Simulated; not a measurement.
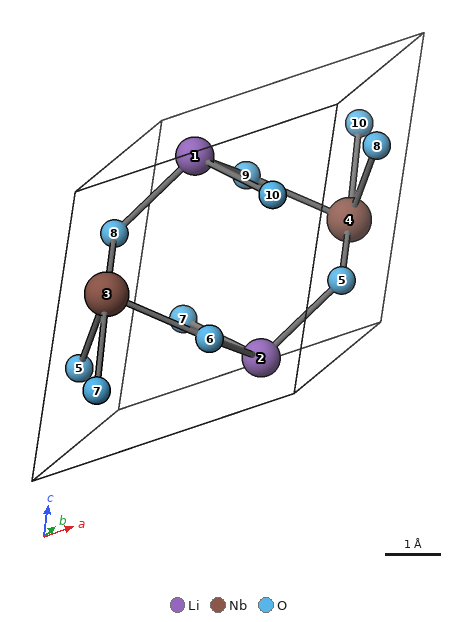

Fig. 1: The structure as given in the input (ball-and-stick view of the cell of the calculation, set on other vectors, seen slightly off an axis; atoms are numbered from 1 in the order of the input). An atom can appear more than once, as a periodic image.

# Single-point calculation, with input and output: LiNbO$_{3}$

- system: LiNbO$_{3}$ (P-1, 10 atoms in the cell)
- method: DFT LDA, scalar-relativistic, plane waves, PAW, no spin polarisation

The structure derives from an entry of the Crystallography Open Database. It belongs to a series of runs on one base structure; here: mode 5 (211.4 1/cm) frozen in, largest displacement -0.060 A. Figures and captions count atoms from 1; the log counts them from 0 in places.

**Input file**
```yaml
crystal:
  lattice:
    - [2.5728411689, 1.4854305414, 4.6197937252]
    - [-2.5728411689, 1.4854305414, 4.6197937252]
    - [0.0, -2.9708610829, 4.6197937252]
  atoms:
    - { symbol: Li, position: [0.3552678253, 0.3502352772, 0.364641302] }
    - { symbol: Li, position: [0.6447321747, 0.6497647228, 0.635358698] }
    - { symbol: Nb, position: [0.1417540968, 0.1447337277, 0.1458619782] }
    - { symbol: Nb, position: [0.8582459032, 0.8552662723, 0.8541380218] }
    - { symbol: O, position: [0.5619898424, 0.9510245689, 0.2204108785] }
    - { symbol: O, position: [0.2248849304, 0.5590025815, 0.9485799024] }
    - { symbol: O, position: [0.9696067606, 0.2147463931, 0.5596547679] }
    - { symbol: O, position: [0.4380101576, 0.0489754311, 0.7795891215] }
    - { symbol: O, position: [0.7751150696, 0.4409974185, 0.0514200976] }
    - { symbol: O, position: [0.0303932394, 0.7852536069, 0.4403452321] }
basis:
  ecutwfc: 420
kpoints:
  mp_grid: { grid: [6, 6, 6] }
hamiltonian:
  xc: lda
scf:
  occupations: { method: gaussian, width: 0.05 }
output:
  forces: true
  stress: true
  eigenvalues: true
  write_density: true
  write_potential: true
  elf: true
  volumetric_format: npy
```

Hardware: 2 threads of AMD EPYC (Zen 5), 32 GiB of memory available, shared host.

Run as:
```bash
dft run input.yaml --threads 2 --pin off --max-ram 5120MiB --backend cpu --events-out ev --progress --plain --runs-dir out
```

**What the program printed**
```
Engine: dft, x86_64-unknown-linux-gnu
Pseudopotentials: kind: paw
Pseudopotential: Li, paw, valence charge 3, recommended cutoff 420 eV (normal), Li.paw
Pseudopotential: Nb, paw, valence charge 13, recommended cutoff 420 eV (normal), Nb.paw
Pseudopotential: O, paw, valence charge 6, recommended cutoff 420 eV (normal), O.paw
Functional definition: SPW92
  exchange = slater_x
  correlation = pw_c
Crystal: 10 atoms, lattice volume = 105.935 Å³
Basis set: ecut = 420 eV, 2079 PW (Γ)
Bands: 44, of which v1, the nominal top of the filled ones, is band 34 counted from 1 (33 counted from 0)
Symmetry: 2 space group operations
Space group: P-1 (ITA 2), of the structure as read, at distance tolerance 4.7e-5 Å
k-points: 112 of 216
Non-local potential: Li, projectors of the file, l = 0: 3, l = 1: 2, l = 2: 1
Non-local potential: Nb, projectors of the file, l = 0: 3, l = 1: 2, l = 2: 2, l = 3: 1
Non-local potential: O, projectors of the file, l = 0: 2, l = 1: 2, l = 2: 1
PAW form: soft (Blöchl's): semilocal exchange-correlation on the pseudo side does not see the compensation charge
PAW frozen core: Nb, regenerated for the run's functional, and the local potential with it (the file was generated under x = pbe(κ = 0.804, μ = 0.2195149727645171), c = pbe(β = 0.06672455060314922))
PAW frozen core: O, regenerated for the run's functional, and the local potential with it (the file was generated under x = pbe(κ = 0.804, μ = 0.2195149727645171), c = pbe(β = 0.06672455060314922))
PAW one-centre angular grid: Li, 110 points (default); XC on 64 Gauss nodes
PAW one-centre angular grid: Nb, 590 points (default); XC on 64 Gauss nodes
PAW one-centre angular grid: O, 110 points (default); XC on 64 Gauss nodes
Initial density: superposition of atomic densities (neutral atoms: chi_scale 0, normalization atom), corrected by the library's trained network
Initial wavefunctions: pseudopotential atomic-orbital guess
Functional: x = slater, c = lda
SCF iter   1: F=—  HF=-12631.127385 eV  |F-HF|=—  |Δ(HF+E_count)|=         —  Δρ=2.04e-2  dr2=4.07e-1  ethr=1.77e-3  ⟨swp⟩=6.3  Hψ=20798  notcnv=0
preconditioner: auto → Resta (q_TF=auto, 2.534 Å⁻¹)  ε∞=5.7  [insulator: Δε(μ)=3.698 eV  Ē_g=11.585 eV  σ=0.050 eV  W_gap=1.00  n_scr=26 (ndim 8)  ℏωp=25.0 eV  f_vac=0.018  D(μ)=0.00/eV (n_scr^D=0)  ε∞_Penn≈5.7]
SCF iter   2: F=—  HF=-12631.040286 eV  |F-HF|=—  |Δ(HF+E_count)|=   8.71e-2  Δρ=7.50e-3  dr2=4.91e-2  ethr=5.98e-4  ⟨swp⟩=2.0  Hψ=8256  notcnv=0  defer=448
SCF iter   3: F=—  HF=-12631.029624 eV  |F-HF|=—  |Δ(HF+E_count)|=   1.07e-2  Δρ=2.90e-3  dr2=6.93e-3  ethr=7.22e-5  ⟨swp⟩=2.0  Hψ=7170  notcnv=0  defer=448
SCF iter   4: F=—  HF=-12631.027231 eV  |F-HF|=—  |Δ(HF+E_count)|=   2.39e-3  Δρ=4.98e-4  dr2=2.69e-4  ethr=1.02e-5  ⟨swp⟩=2.1  Hψ=7450  notcnv=0  defer=448
SCF iter   5: F=—  HF=-12631.027202 eV  |F-HF|=—  |Δ(HF+E_count)|=   2.93e-5  Δρ=9.63e-5  dr2=1.17e-5  ethr=3.95e-7  ⟨swp⟩=2.1  Hψ=6492  notcnv=0  defer=448
SCF iter   6: F=—  HF=-12631.027202 eV  |F-HF|=—  |Δ(HF+E_count)|=   7.80e-7  Δρ=4.66e-5  dr2=2.09e-6  ethr=1.71e-8  ⟨swp⟩=2.0  Hψ=6995  notcnv=0  defer=448
SCF iter   7: F=—  HF=-12631.027203 eV  |F-HF|=—  |Δ(HF+E_count)|=   1.76e-7  Δρ=4.47e-5  dr2=1.79e-6  ethr=3.07e-9  ⟨swp⟩=2.0  Hψ=7168  notcnv=0  defer=448
SCF iter   8: F=-12631.027202 eV  HF=-12631.027202 eV  |F-HF|=2.54e-8  |Δ(HF+E_count)|=   3.53e-7  Δρ=6.71e-6  dr2=4.32e-8  ethr=1.47e-10  ⟨swp⟩=11.8  Hψ=33444  notcnv=0
SCF 1 converged in 8 iterations: F = -12631.027202 eV  dr2 = 4.32e-8
  greatest PAW one-centre occupation: 1.000 electrons in one spin orbital (limit 2), on the Li atom at site 1 (counted from 0), in its partial waves of l = 0
```

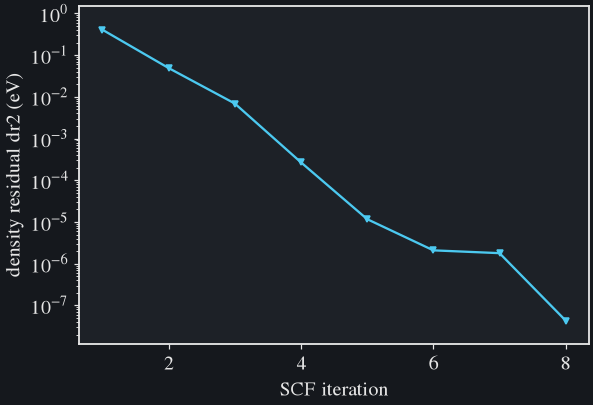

Fig. 2: Convergence of the self-consistent field: density residual dr2 against the SCF iteration. The residual falls at every step.

```
SCF converged after 8 iterations
Free energy (F): -12631.027202 eV
Harris-Foulkes:  -12631.027202 eV  (|F-HF|=2.54e-8)
Internal energy: -12631.027202 eV  (E = F + TS)
E sigma→0 (E₀):  -12631.027202 eV
Fermi energy:    8.738174 eV
--- Per-component energies (eV) ---
  E_band       = -538.936573
  E_kinetic    = 1885.451185
  E_local      = -4544.763810  (includes V_loc(G=0)·N_el)
  E_nonlocal   = 472.229533
  E_hartree    = 1563.120673
  E_xc         = -807.784546
  E_vxc        = -1015.751286  (∫ρ·V_xc dr)
  E_paw        = -6847.266547  (= ΣΔE_a)
  E_vpaw       = -462.357119  (= ΣTr[D̂ρ^β])
  E_aug_tail   = 0.015161  (compensation charges beyond the density's cutoff)
  E_ewald      = -4353.461768
  E_core_change = 1.432918  (= ΣΔE_core)
  E_smearing   = -0.000000  (= −TS)
  E_closure    = -0.000000  (closes the sum)
  Σ components = -12631.027202   (vs F -12631.027202, Δ=0.00e0)
--- Forces (eV/Å), atoms counted from 1 ---
  atom   1  Li    -0.01015729     0.04654124     0.00626225
  atom   2  Li     0.01015729    -0.04654124    -0.00626225
  atom   3  Nb     0.11731808     0.11458891     0.00160307
  atom   4  Nb    -0.11731808    -0.11458891    -0.00160307
  atom   5  O     -0.04660768     0.03376556     0.03147729
  atom   6  O     -0.04829673    -0.08032061     0.04049881
  atom   7  O     -0.11926874    -0.04676084    -0.12312676
  atom   8  O      0.04660768    -0.03376556    -0.03147729
  atom   9  O      0.04829673     0.08032061    -0.04049881
  atom  10  O      0.11926874     0.04676084     0.12312676
  max |Σ_I F_I| component: 1.39e-17 eV/Å
--- Stress (GPa, compression-positive) ---
        0.241128      -0.386812      -0.304156
       -0.386811      -0.279577      -0.522788
       -0.304156      -0.522788      -0.074682
  P = ⅓ Tr σ = -0.0377 GPa (-0.377 kbar)
--- Band table (eV; the first three rows and the last of 112) ---
  k-point 0: bands = ["-46.9419", "-46.8393", "-34.3577", "-34.3431", "-23.6062", "-23.5809", "-23.2323", "-23.0614", "-23.0421", "-23.0384", "-9.9666", "-8.9360", "-8.8654", "-8.3201", "-8.2629", "-8.2541", "2.3562", "3.1866", "3.2268", "3.2952", "3.3245", "3.7058", "3.7573", "3.8152", "4.7555", "5.1003", "5.1231", "5.4667", "6.1518", "6.2597", "6.2987", "6.4319", "6.5377", "6.5738", "11.1624", "11.5491", "11.6307", "11.6959", "11.9466", "11.9933", "14.0520", "15.2185", "15.4013", "15.7241"]
  k-point 1: bands = ["-46.9358", "-46.8456", "-34.3570", "-34.3439", "-23.6026", "-23.5802", "-23.2139", "-23.1137", "-23.0499", "-23.0028", "-9.8595", "-8.9610", "-8.9253", "-8.3796", "-8.3427", "-8.1257", "2.4622", "2.7801", "2.9257", "3.1149", "3.5650", "3.8025", "3.9051", "4.1240", "4.4448", "5.1269", "5.4877", "5.7558", "5.9382", "6.0287", "6.3310", "6.4647", "6.5171", "6.5815", "11.1331", "11.2622", "11.7015", "11.8169", "11.9378", "12.0403", "14.3665", "15.1064", "15.3390", "15.7051"]
  k-point 2: bands = ["-46.9197", "-46.8618", "-34.3552", "-34.3456", "-23.6239", "-23.5393", "-23.2063", "-23.1651", "-23.0377", "-22.9948", "-9.5889", "-9.0996", "-8.9522", "-8.5371", "-8.3732", "-8.0227", "2.3676", "2.6207", "2.7658", "3.0110", "3.2592", "3.9573", "4.2440", "4.3423", "4.6196", "4.8580", "5.4228", "5.8450", "6.0482", "6.2389", "6.2855", "6.4027", "6.5453", "6.5820", "10.9268", "10.9493", "11.6237", "11.7654", "12.1172", "12.2792", "14.4616", "15.0233", "15.6365", "15.7639"]
  k-point 111: bands = ["-46.9413", "-46.8399", "-34.3577", "-34.3433", "-23.6089", "-23.5836", "-23.2493", "-23.0593", "-23.0399", "-23.0249", "-9.6832", "-8.9329", "-8.8433", "-8.5973", "-8.3074", "-8.2642", "2.8854", "2.9963", "3.3064", "3.3549", "3.3657", "3.4946", "4.1099", "4.1438", "4.6229", "4.6921", "4.8130", "4.8889", "5.9778", "6.3119", "6.3819", "6.4152", "6.4327", "6.4698", "11.1477", "11.6580", "11.6986", "11.9339", "11.9626", "12.0195", "15.3026", "15.3103", "15.3883", "15.5847"]
```

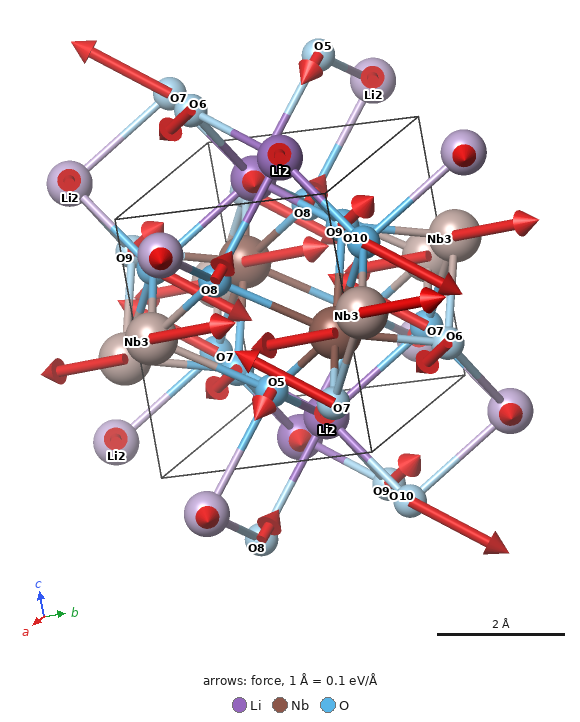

Fig. 3: Forces on the atoms as red arrows (ball-and-stick view of the cell of the calculation, set on other vectors, seen slightly off an axis; neighbours outside the cell are drawn fainter; atoms are numbered from 1 in the order of the input). The largest act on O7, O10 (0.18 eV/Å); Nb3, Nb4 (0.16 eV/Å); O6, O9 (0.10 eV/Å); O5, O8 (0.07 eV/Å). The geometry is not a stationary point of this energy.

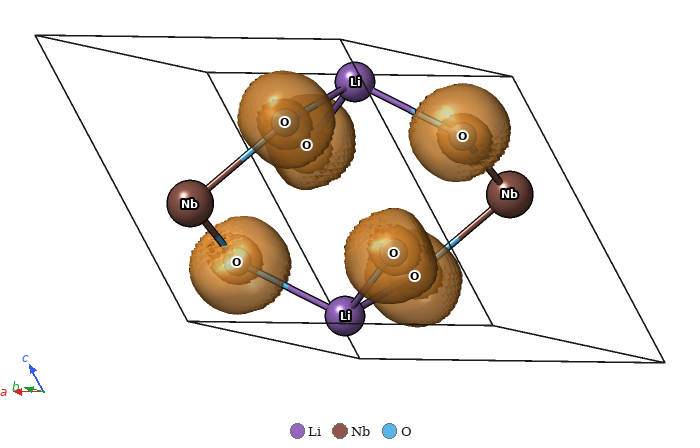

Fig. 4: Isosurface of the ELF at 0.75 (orange), seen at an oblique angle. Only the valence region is drawn (cores and ρ < 0.01 e/Å³ removed). Sticks mark near contacts. The outline is the cell set on symmetry axes. Profiles from the grid: Nb–O (1.88 Å): the ELF peaks at about 0.80 in the valence shell of O, 0.6 Å from its nucleus, and drops to about 0.30 between the two atoms. Li–O (2.06 Å): the ELF is about 0.55 at the midpoint. The fields are those of the smooth PAW valence density.

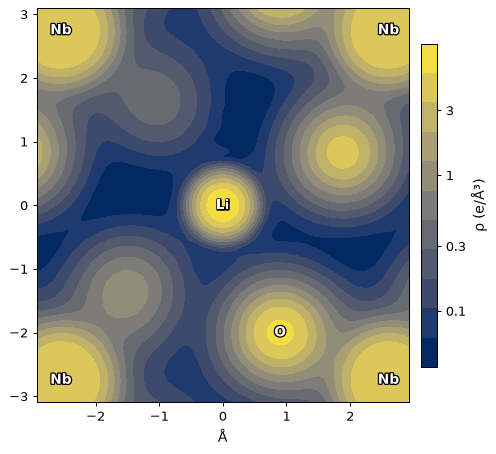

Fig. 5: Valence charge density (pseudo) on the (101) plane of the conventional cell. The section cuts through Li, Nb and O sites. Nb–O (1.88 Å): ρ is about 1.2 e/Å³ halfway. Li–O (2.21 Å): the density is about 0.2 e/Å³ at the midpoint. Away from the nuclei the density in this plane falls to 0.04 e/Å³ at its lowest.

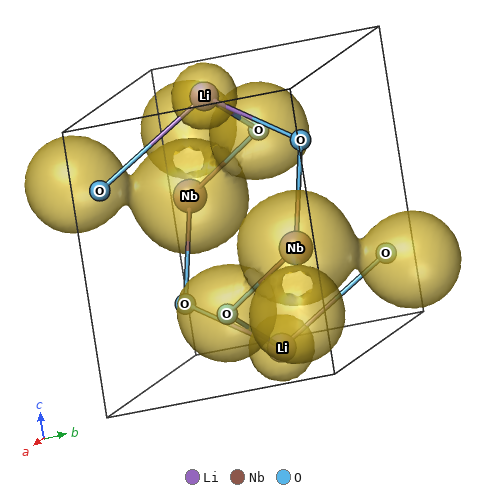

Fig. 6: Isosurface of the valence pseudo-density at 1 e/Å³ (yellow), seen slightly off an axis. Sticks mark near contacts. The outline is the cell set on symmetry axes. At this value the density breaks into separate islands; it holds about 70 % of the electrons treated as valence (semicore included). It is pinched off along the Li–O (2.06 Å), Nb–O (2.09 Å) and Li–O (2.10 Å) contacts. On the grid the lowest density along these lines, outside the cores, is 1.2 e/Å³ (Nb–O, 1.88 Å), 0.21 e/Å³ (Li–O, 2.06 Å), 0.68 e/Å³ (Nb–O, 2.09 Å) and 0.19 e/Å³ (Li–O, 2.10 Å).

**Key numbers**

- outcome: converged
- space group (tolerance 0.01 Å): P-1 (2)
- electrons treated: 68
- free energy: −12631.0272 eV
- Fermi energy: 8.738 eV
- gap on the k-point mesh: 3.90 eV
- pressure: −0.04 GPa
- largest force (length of the vector): 0.178 eV/Å
- wall time: 6.8 s (CPU time 13 s)
- peak memory: 0.7 GiB
